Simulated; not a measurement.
**C3H4Si: single-point calculation**

C3H4Si, computed with RKS B3LYP-D4/def2-TZVPP.

The geometry comes from this level: PBE0-D4/def2-TZVP.

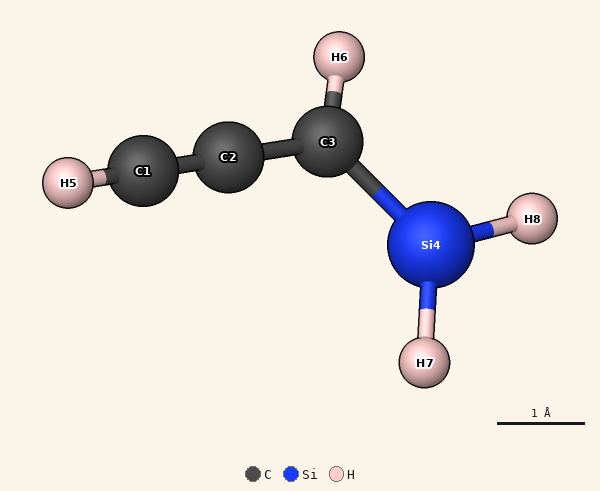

**Figure 1.** The structure (ball-and-stick view, seen at a tilt; atoms are numbered from 1 in the order of the input).

**Key numbers**

```json
{"quantity": "outcome", "value": "converged"}
{"quantity": "total energy", "value": "−11052.7573 eV"}
{"quantity": "mean-field energy", "value": "−11052.4944 eV"}
{"quantity": "dispersion energy", "value": "−0.2628 eV"}
{"quantity": "SCF solution under orbital rotations", "value": "stable"}
{"quantity": "hardware", "value": "2 threads of Arm Neoverse V2, 23 GiB of memory available, shared host"}
{"quantity": "wall time", "value": "2.3 s (CPU time 4.3 s)"}
{"quantity": "peak memory", "value": "0.27 GiB"}
```

**Input**
```yaml
crystal:
  periodic: [false, false, false]
  atoms:
    - {symbol: C, position_ang: [0.004498, 2.233147, -0.382048]}
    - {symbol: C, position_ang: [0.282574, 1.097522, -0.080732]}
    - {symbol: C, position_ang: [0.603941, -0.220912, 0.268518]}
    - {symbol: Si, position_ang: [-0.442772, -1.571406, 0.101013]}
    - {symbol: H, position_ang: [-0.238630, 3.234130, -0.646892]}
    - {symbol: H, position_ang: [1.597001, -0.394297, 0.677433]}
    - {symbol: H, position_ang: [-1.810560, -1.458646, -0.440508]}
    - {symbol: H, position_ang: [0.003948, -2.919538, 0.503217]}
basis:
  gaussian: {orbitals: def2-TZVPP}
hamiltonian: {xc: {name: B3LYP}, dispersion: d4}
```

Launch command:
```bash
dft run in.yaml --threads 2 --pin off --events-out ev --progress --plain --max-ram 4352MiB
```

**The program's output**
```
Functional definition: B3LYP
  name "B3LYP"
  cite "Stephens, Devlin, Chabalowski & Frisch, J. Phys. Chem. 98, 11623 (1994) doi:10.1021/j100096a001"
  cite "Becke, Phys. Rev. A 38, 3098 (1988) doi:10.1103/PhysRevA.38.3098"
  cite "Lee, Yang & Parr, Phys. Rev. B 37, 785 (1988) doi:10.1103/PhysRevB.37.785"
  cite "Vosko, Wilk & Nusair, Can. J. Phys. 58, 1200 (1980) doi:10.1139/p80-159"
  parameter a0 = 0.2
  parameter ax = 0.72
  parameter ac = 0.81
  exchange = (1 - a0 - ax)*slater_x + ax*b88_x + a0*exact_x
  correlation = (1 - ac)*vwn_rpa_c + ac*lyp_c
1067 factors; their error is unknown
mean field evaluation 1: about -11040.2804 eV, gradient 6.7e1 eV
mean field evaluation 2: about -10983.5304 eV, gradient 1.4e2 eV
mean field evaluation 4: about -11051.3957 eV, gradient 1.9e1 eV
mean field evaluation 8: about -11052.4827 eV, gradient 2.5e-1 eV
mean field evaluation 16: about -11052.4942 eV, gradient 3.2e-4 eV
mean field -11052.49415377 eV, -406.1716685016 hartree, gradient 5.3e-5 eV, S^2 0.000000; 0 other end points of the search recorded, 0 dependent functions left out
reference -11052.49442388 eV, -406.1716784280 hartree; 18, 18 occupied and 173, 173 virtual orbitals, 1067 factors
Total energy: -11052.75725137 eV, -406.1813371600 hartree
```
